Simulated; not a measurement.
# AsF− (quartet): trial inputs and their diagnosis

2 inputs are run for AsF− (quartet) as typed; the log has to tell whether the result can be used and what must change.

Computed with an electronic-structure code, Gaussian basis. Level: the settings change from run to run.

15 further runs of the same task are left out: 6 that didn't finish, 9 set aside as unsound or not needed. Runs told in other sessions of the task aren't counted.

**1. What is computed**

The geometry is a PBE0/def2-TZVPD stationary point (not a proven minimum) of the parent state, kept for this charge and spin. No spin-orbit coupling is included. The filled d shell of As may be among the frozen orbitals whatever the setting's name suggests.

2 atoms, charge -1, spin multiplicity 4.

Atoms are counted from 1 here; the program's logs count them from 0.

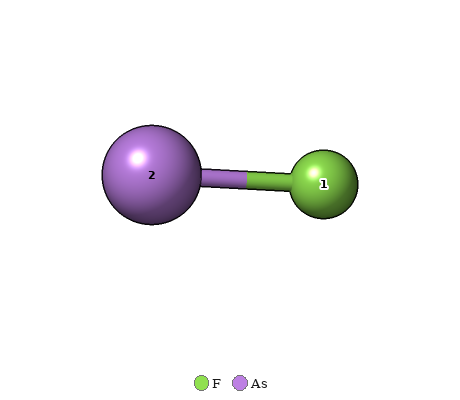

The structure; fluorine green, arsenic purple; atoms are numbered from 1 in the order of the file.

Geometry (Å):

```xyz
2

F     0.00000    0.00000    0.00000
As    0.00000    0.00000    1.84700
```

**2. Try 1**

Input file in.yaml:

```yaml
crystal:
  periodic: [false, false, false]
  atoms:
    - {symbol: F, position_ang: [0.000000, 0.000000, 0.000000]}
    - {symbol: As, position_ang: [0.000000, 0.000000, 1.847000]}
basis:
  gaussian: {orbitals: STO-3G}
total_charge: -1
magnetization: {spin_polarized: false, initial_magnetization: 3}
correlation: {method: ccsd_t, frozen_orbitals: {F: 0}}
accuracy: high
```

On the command line:

```console
$ dft run in.yaml --threads 1 --pin off --events-out ev --progress --plain --max-ram 2393MiB
```

The log of the run:

```text
Functional definition: HF
  name "HF"
  cite "Fock, Z. Phys. 61, 126 (1930) doi:10.1007/BF01340294"
  parent pbe
  exchange = exact_x
  correlation = 0
Error: "frozen_orbitals" has no count for As
```

Wall time 0.09 s (1 thread of Arm Neoverse V1, shared host).

**Diagnosis.** The run was refused. The frozen-orbital counts are incomplete or too large. To mend it, leave frozen_orbitals out, or give each element a count that its core has.

**3. Try 2**

Input file in.yaml:

```yaml
crystal:
  periodic: [false, false, false]
  atoms:
    - {symbol: F, position_ang: [0.000000, 0.000000, 0.000000]}
    - {symbol: As, position_ang: [0.000000, 0.000000, 1.847000]}
basis:
  gaussian: {orbitals: aug-cc-pVDZ}
total_charge: -1
magnetization: {spin_polarized: false, initial_magnetization: 3}
correlation: {active_space: {window: {electrons: 5, orbitals: 5}, states: [{multiplicity: 4, weights: [-1, 1]}]}}
```

Same command.

The log of the run:

```text
Error: set 0 asks for 2 states and needs as many positive weights; it has [-1.0, 1.0]
```

It took 0.03 s on 1 thread of Arm Neoverse V1, shared host.

Diagnosis: The run was refused. The list of states asked for (weights, spin or count) can't be met. To mend it, mend what the message names.

**4. Summary**

```tsv
try	level	ended	cause	time
1	CCSD(T) on ROHF/STO-3G	refused	the frozen-orbital counts are incomplete or too large	0.09 s
2	CASSCF(5,5)/aug-cc-pVDZ	refused	the list of states asked for (weights, spin or count) can't be met	0.03 s
```

2 refused.
